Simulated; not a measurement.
## Run report: BiClO, band-structure calculation

The run: band-structure calculation of BiClO (6 atoms in the cell). Method and program: DFT PBE, scalar-relativistic, plane waves, PAW, no spin polarisation.

The structure derives from an entry of the Crystallography Open Database. Figures and captions count atoms from 1; the log counts them from 0 in places.

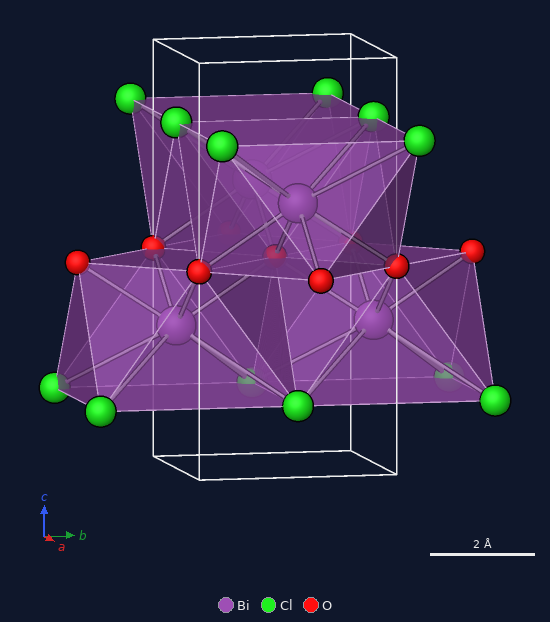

*The input geometry (polyhedral view of the cell of the calculation, seen slightly off an axis; polyhedra are completed across the faces of the cell).*

Results in brief:

```tsv
quantity	value
outcome	converged
space group (tolerance 0.01 Å)	P4/nmm (129)
electrons treated	56
free energy	−28089.4984 eV
Fermi energy	7.579 eV
gap on the k-point mesh	2.67 eV
gap on the band path	2.61 eV
pressure	0.01 GPa
largest force (length of the vector)	0.001 eV/Å
hardware	1 thread of Arm Neoverse V2, 24 GiB of memory available, shared host
wall time	68 s
peak memory	0.59 GiB
```

Remarks:

Spin–orbit coupling is left out, which matters for Bi.

Input:
```yaml
crystal:
  lattice:
    - [3.9108752254, 0.0, 0.0]
    - [0.0, 3.9108752254, 0.0]
    - [0.0, 0.0, 8.1079645992]
  atoms:
    - { symbol: Bi, position: [0.5, 0.0, 0.3424217781] }
    - { symbol: Bi, position: [0.0, 0.5, 0.6575782219] }
    - { symbol: Cl, position: [0.0, 0.5, 0.1708382585] }
    - { symbol: Cl, position: [0.5, 0.0, 0.8291617415] }
    - { symbol: O, position: [0.0, 0.0, 0.5] }
    - { symbol: O, position: [0.5, 0.5, 0.5] }
basis:
  ecutwfc: 420
kpoints:
  mp_grid: { grid: [6, 6, 4] }
  band_path:
    path:
      - [[0.0, 0.0, 0.0], [0.0, 0.5, 0.0], [0.5, 0.5, 0.0], [0.0, 0.0, 0.0], [0.0, 0.0, 0.5], [0.0, 0.5, 0.5], [0.5, 0.5, 0.5], [0.0, 0.0, 0.5]]
      - [[0.0, 0.5, 0.0], [0.0, 0.5, 0.5]]
      - [[0.5, 0.5, 0.0], [0.5, 0.5, 0.5]]
    npoints: 14
hamiltonian:
  xc: pbe
scf:
  occupations: { method: gaussian, width: 0.02 }
  n_extra_bands: 15
output:
  forces: true
  stress: true
  eigenvalues: true
  populations: true
  dos: { projected: true, de: 0.02, nscf_kmesh: { grid: [9, 9, 6] } }
  bader: true
  write_density: true
  write_potential: true
  elf: true
  volumetric_format: npy
```

Command:
```bash
dft run input.yaml --threads 1 --pin off --max-ram 2560MiB --backend cpu --events-out ev --progress --plain --runs-dir out
```

Log:
```
scf.n_extra_bands = 15 over 28 filled bands (N_el = 56.0): the run solves 43 bands
Engine: dft, aarch64-unknown-linux-gnu
Pseudopotentials: kind: paw
Pseudopotential: Bi, paw, valence charge 15, recommended cutoff 420 eV (normal), Bi.paw
Pseudopotential: Cl, paw, valence charge 7, recommended cutoff 420 eV (normal), Cl.paw
Pseudopotential: O, paw, valence charge 6, recommended cutoff 420 eV (normal), O.paw
Functional definition: PBE
  parameter kappa = 0.804
  parameter beta = 0.06672455060314922
  exchange = pbe_x(kappa = kappa, mu = beta*pi^2/3)
  correlation = pbe_c(beta = beta)
Crystal: 6 atoms, lattice volume = 124.011 Å³
Basis set: ecut = 420 eV, 2427 PW (Γ), exchange–correlation on 54×54×120 points (8 copies of the dense FFT grid, shifted against one another)
Bands: 43, of which v1, the nominal top of the filled ones, is band 28 counted from 1 (27 counted from 0)
Symmetry: 16 space group operations
Space group: P4/nmm (ITA 129), of the structure as read, at distance tolerance 5.0e-5 Å
k-points: 30 of 144
Non-local potential: Bi, projectors of the file, l = 0: 2, l = 1: 2, l = 2: 2, l = 3: 2
Non-local potential: Cl, projectors of the file, l = 0: 2, l = 1: 2, l = 2: 2
Non-local potential: O, projectors of the file, l = 0: 2, l = 1: 2, l = 2: 1
PAW form: soft (Blöchl's): semilocal exchange-correlation on the pseudo side does not see the compensation charge
PAW one-centre angular grid: Bi, 590 points (default); XC on 64 Gauss nodes
PAW one-centre angular grid: Cl, 110 points (default); XC on 64 Gauss nodes
PAW one-centre angular grid: O, 110 points (default); XC on 64 Gauss nodes
Initial density: superposition of atomic densities (neutral atoms: chi_scale 0, normalization atom), corrected by the library's trained network
Initial wavefunctions: pseudopotential atomic-orbital guess
Functional: x = pbe(κ = 0.804, μ = 0.2195149727645171), c = pbe(β = 0.06672455060314922)
SCF iter   1: F=—  HF=-28089.497374 eV  |F-HF|=—  |Δ(HF+E_count)|=         —  Δρ=1.16e-3  dr2=6.10e-4  ethr=1.77e-3  ⟨swp⟩=6.7  Hψ=6168  notcnv=0  defer=109
preconditioner: auto → Resta (q_TF=auto, 2.390 Å⁻¹)  ε∞=2.5  [insulator: Δε(μ)=2.678 eV  Ē_g=20.232 eV  σ=0.020 eV  W_gap=1.00  n_scr=30 (ndim 8)  ℏωp=25.0 eV  f_vac=0.078  D(μ)=0.00/eV (n_scr^D=0)  ε∞_Penn≈2.5]
SCF iter   2: F=—  HF=-28089.497928 eV  |F-HF|=—  |Δ(HF+E_count)|=   5.54e-4  Δρ=6.68e-4  dr2=3.59e-4  ethr=1.09e-6  ⟨swp⟩=3.0  Hψ=2657  notcnv=0  defer=273
SCF iter   3: F=—  HF=-28089.498364 eV  |F-HF|=—  |Δ(HF+E_count)|=   4.36e-4  Δρ=4.70e-4  dr2=2.79e-4  ethr=6.42e-7  ⟨swp⟩=2.0  Hψ=1820  notcnv=0  defer=273
SCF iter   4: F=—  HF=-28089.498396 eV  |F-HF|=—  |Δ(HF+E_count)|=   3.15e-5  Δρ=1.08e-4  dr2=1.07e-5  ethr=4.98e-7  ⟨swp⟩=2.0  Hψ=1347  notcnv=0  defer=273
SCF iter   5: F=—  HF=-28089.498408 eV  |F-HF|=—  |Δ(HF+E_count)|=   1.27e-5  Δρ=5.90e-5  dr2=6.64e-6  ethr=1.91e-8  ⟨swp⟩=2.0  Hψ=1438  notcnv=0  defer=273
SCF iter   6: F=—  HF=-28089.498408 eV  |F-HF|=—  |Δ(HF+E_count)|=   3.48e-7  Δρ=1.01e-5  dr2=1.91e-7  ethr=1.19e-8  ⟨swp⟩=2.4  Hψ=1823  notcnv=0  defer=273
SCF iter   7: F=-28089.498408 eV  HF=-28089.498408 eV  |F-HF|=2.28e-9  |Δ(HF+E_count)|=   5.37e-8  Δρ=3.03e-6  dr2=1.13e-8  ethr=1.79e-10  ⟨swp⟩=17.0  Hψ=10196  notcnv=0
SCF 1 converged in 7 iterations: F = -28089.498408 eV  dr2 = 1.13e-8
  greatest PAW one-centre occupation: 0.991 electrons in one spin orbital (limit 2), on the Bi atom at site 1 (counted from 0), in its partial waves of l = 2
NSCF: frozen V_eff on 129 k-points
NSCF: frozen V_eff on 60 k-points
SCF converged after 7 iterations
Free energy (F): -28089.498408 eV
Harris-Foulkes:  -28089.498408 eV  (|F-HF|=2.28e-9)
Internal energy: -28089.498408 eV  (E = F + TS)
E sigma→0 (E₀):  -28089.498408 eV
Fermi energy:    7.578680 eV
--- Per-component energies (eV) ---
  E_band       = -282.209584
  E_kinetic    = 1271.899820
  E_local      = -5644.278103  (includes V_loc(G=0)·N_el)
  E_nonlocal   = 1281.712670
  E_hartree    = 2084.364098
  E_xc         = -666.010690
  E_vxc        = -722.371709  (∫ρ·V_xc dr)
  E_paw        = -22960.435028  (= ΣΔE_a)
  E_vpaw       = -637.908325  (= ΣTr[D̂ρ^β])
  E_aug_tail   = 0.004166  (compensation charges beyond the density's cutoff)
  E_ewald      = -3456.755340
  E_smearing   = -0.000000  (= −TS)
  E_closure    = 0.000000  (closes the sum)
  Σ components = -28089.498408   (vs F -28089.498408, Δ=0.00e0)
--- Forces (eV/Å), atoms counted from 1 ---
  atom   1  Bi    -0.00000000     0.00000000    -0.00108533
  atom   2  Bi     0.00000000     0.00000000     0.00108533
  atom   3  Cl    -0.00000000     0.00000000     0.00019905
  atom   4  Cl     0.00000000     0.00000000    -0.00019905
  atom   5  O      0.00000000     0.00000000    -0.00000000
  atom   6  O     -0.00000000     0.00000000     0.00000000
  max |Σ_I F_I| component: 2.71e-20 eV/Å
--- Stress (GPa, compression-positive) ---
       -0.000782       0.000000      -0.000000
        0.000000      -0.000782      -0.000000
       -0.000000      -0.000000       0.041507
  P = ⅓ Tr σ = 0.0133 GPa (0.133 kbar)
--- Band table (eV; the first three rows and the last of 30) ---
  k-point 0: bands = ["-15.6713", "-15.4940", "-15.4940", "-15.4938", "-15.4893", "-15.4606", "-15.4411", "-15.4314", "-15.4314", "-15.4176", "-11.9141", "-9.4932", "-7.0235", "-7.0205", "-2.9106", "-0.6698", "2.0214", "2.0214", "4.7251", "4.8504", "4.8504", "4.8690", "5.2425", "5.2425", "5.3053", "5.3053", "5.4344", "5.6542", "9.0801", "9.7087", "11.5500", "11.5500", "13.2814", "13.2814", "14.0961", "15.2083", "15.3369", "15.6470", "18.7382", "18.7382", "19.1347", "19.3910", "19.7991"]
  k-point 1: bands = ["-15.6712", "-15.4940", "-15.4940", "-15.4939", "-15.4893", "-15.4606", "-15.4411", "-15.4314", "-15.4314", "-15.4176", "-11.9137", "-9.4932", "-7.1446", "-6.8955", "-2.9056", "-0.6914", "2.0251", "2.0251", "4.7251", "4.7405", "4.7858", "4.7858", "5.2095", "5.2095", "5.4082", "5.4082", "5.6136", "5.7389", "8.9926", "9.4871", "11.5309", "11.5309", "13.2777", "13.2777", "14.2235", "15.0086", "15.8022", "16.0816", "18.7629", "18.8006", "18.8006", "19.1999", "19.6482"]
  k-point 2: bands = ["-15.6712", "-15.4940", "-15.4940", "-15.4938", "-15.4893", "-15.4606", "-15.4411", "-15.4315", "-15.4315", "-15.4176", "-11.9133", "-9.4932", "-7.1943", "-6.8418", "-2.9005", "-0.7130", "2.0286", "2.0286", "4.6521", "4.7245", "4.7319", "4.7319", "5.2007", "5.2007", "5.4764", "5.4764", "5.7239", "5.8618", "8.9160", "9.2590", "11.5119", "11.5119", "13.2738", "13.2738", "14.4942", "14.6697", "16.2663", "17.3736", "17.3983", "18.8689", "18.8689", "18.9948", "19.3525"]
  k-point 29: bands = ["-15.6602", "-15.6602", "-15.4758", "-15.4758", "-15.4356", "-15.4356", "-15.4313", "-15.4313", "-15.4216", "-15.4216", "-10.2575", "-10.2575", "-6.5686", "-6.5686", "-3.3458", "-3.3458", "2.0485", "2.0485", "3.4756", "3.4756", "3.9836", "3.9836", "4.8602", "4.8602", "5.3068", "5.3068", "5.7311", "5.7311", "10.5409", "10.5409", "12.0366", "12.0366", "12.6430", "12.6430", "16.8011", "16.8011", "16.9215", "16.9215", "18.6613", "18.6613", "19.5255", "19.5255", "21.2009"]
--- Löwdin populations: 6 sites ---
  site symbol       q [e]
     0     Bi     13.6408
     1     Bi     13.6408
     2     Cl      7.4632
     3     Cl      7.4632
     4      O      6.7866
     5      O      6.7866
  spilling = 0.003907 (of n_electrons = 56.000000)
--- Bader charges: 6 sites ---
  site symbol  charge [e]  shift [e]
     0     Bi      1.8459     0.0015
     1     Bi      1.8459     0.0015
     2     Cl     -0.6730     0.0000
     3     Cl     -0.6730     0.0000
     4      O     -1.1730     0.0015
     5      O     -1.1730     0.0015
  estimated error of the sums over rays = 1.8e-4 e
```

File bader_charges.tsv:
```
# site	symbol	x_ang	y_ang	z_ang	partial_charge_e	electrons	volume_ang3	relative_density_drop	shared_charge_e	partial_wave_shift_e
# quadrature_error_electrons = 1.8e-4
0	Bi	1.9554	0.0000	2.7763	1.84593	81.15407	19.59	-	1.84593	0.00149
1	Bi	0.0000	1.9554	5.3316	1.84593	81.15407	19.59	-	1.84593	0.00149
2	Cl	0.0000	1.9554	1.3852	-0.67297	17.67297	30.38	-	-0.67297	0.00000
3	Cl	1.9554	0.0000	6.7228	-0.67298	17.67298	30.38	-	-0.67298	0.00000
4	O	0.0000	0.0000	4.0540	-1.17295	9.17295	12.04	-	-1.17295	0.00149
5	O	1.9554	1.9554	4.0540	-1.17296	9.17296	12.04	-	-1.17296	0.00149
```

File populations.tsv:
```
# site	symbol	l	j	q
# orbitals = lowdin
# n_electrons = 56.000000
# spilling = 0.003907
0	Bi	0_6S	-	1.934198
0	Bi	1_6P	-	1.709137
0	Bi	2_5D	-	9.997446
1	Bi	0_6S	-	1.934198
1	Bi	1_6P	-	1.709137
1	Bi	2_5D	-	9.997446
2	Cl	0_3S	-	1.941657
2	Cl	1_3P	-	5.521580
3	Cl	0_3S	-	1.941657
3	Cl	1_3P	-	5.521580
4	O	0_2S	-	1.822835
4	O	1_2P	-	4.963754
5	O	0_2S	-	1.822835
5	O	1_2P	-	4.963754
```

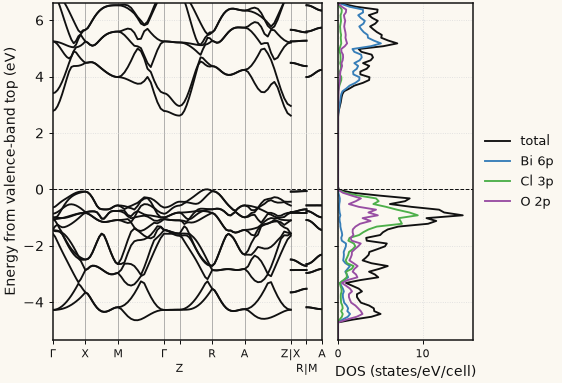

*Band structure along Γ–X–M–Γ–Z–R–A–Z|X–R|M–A and density of states (projected on Löwdin-orthogonalised atomic shells), with energies from the valence-band top.*

There is a gap of 2.62 eV on this path, indirect, from between Z and R to Z.

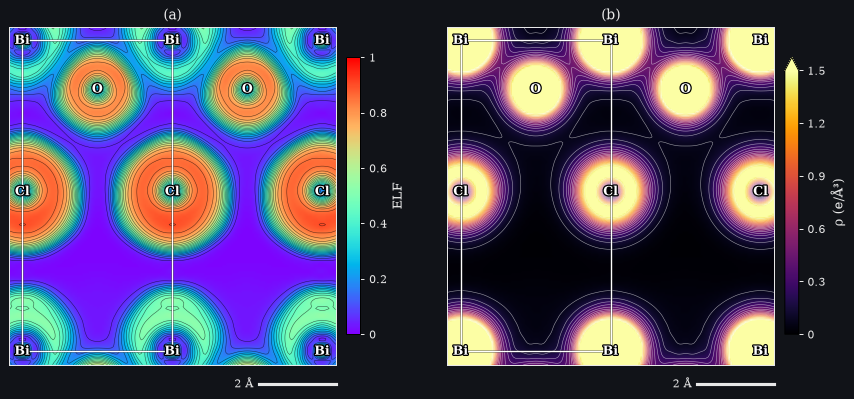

*(a) electron localisation function; (b) valence electron density on the (100) plane of the conventional cell.*

Atoms in the plane: Bi, Cl and O. Bi–O (2.34 Å): ρ is about 0.47 e/Å³ halfway; the ELF peaks at about 0.85 in the valence shell of O, 0.6 Å from its nucleus, and drops to about 0.20 between the two atoms. Away from the nuclei the density in this plane falls to 0.009 e/Å³ at its lowest. The strong features right at Bi lie inside the PAW spheres (semicore, d or f shells) and say nothing about bonding. In a PAW calculation such maps are meaningful between the atoms, not at the nuclei.

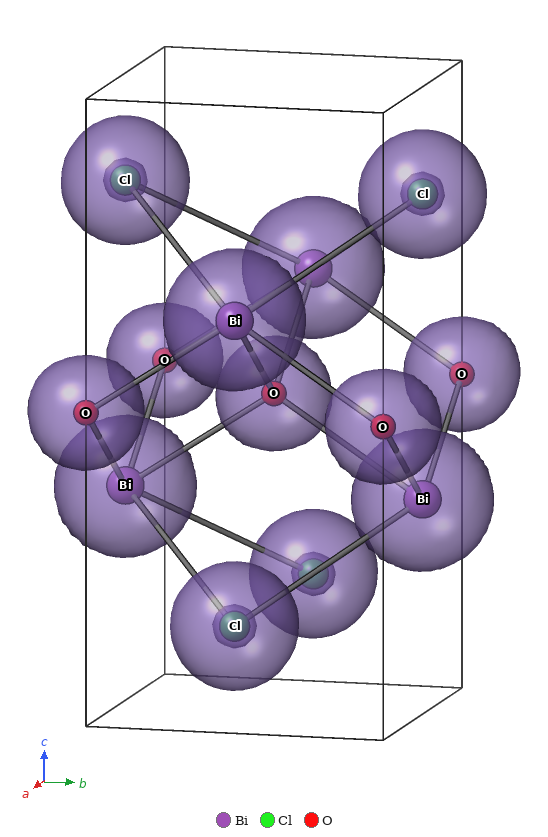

*Isosurface of the valence charge density (pseudo) at 1 e/Å³ (purple), seen slightly off an axis. Sticks mark near contacts. The outline is the cell set on symmetry axes.*

At this value the density breaks into separate islands; it holds about 60 % of the electrons treated as valence (semicore included). It is pinched off along the Bi–O (2.34 Å) and Bi–Cl (3.10 Å) contacts. On the grid the lowest density along these lines, outside the cores, is 0.45 e/Å³ (Bi–O, 2.34 Å) and 0.16 e/Å³ (Bi–Cl, 3.10 Å).

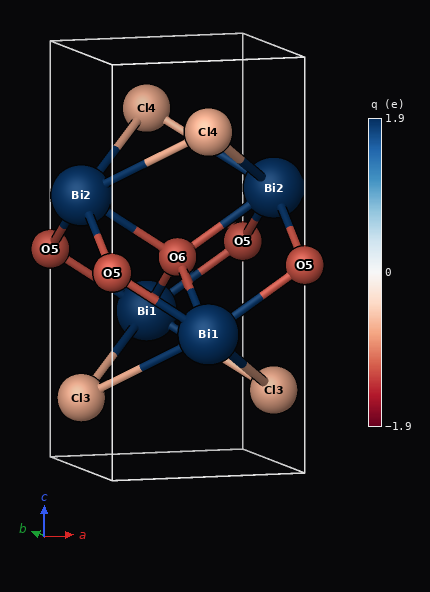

*Bader charges, as the colour of each atom (ball-and-stick view of the cell of the calculation, seen slightly off an axis; atoms are numbered from 1 in the order of the input).*

By element: Bi +1.85, Cl −0.67 and O −1.17 e.
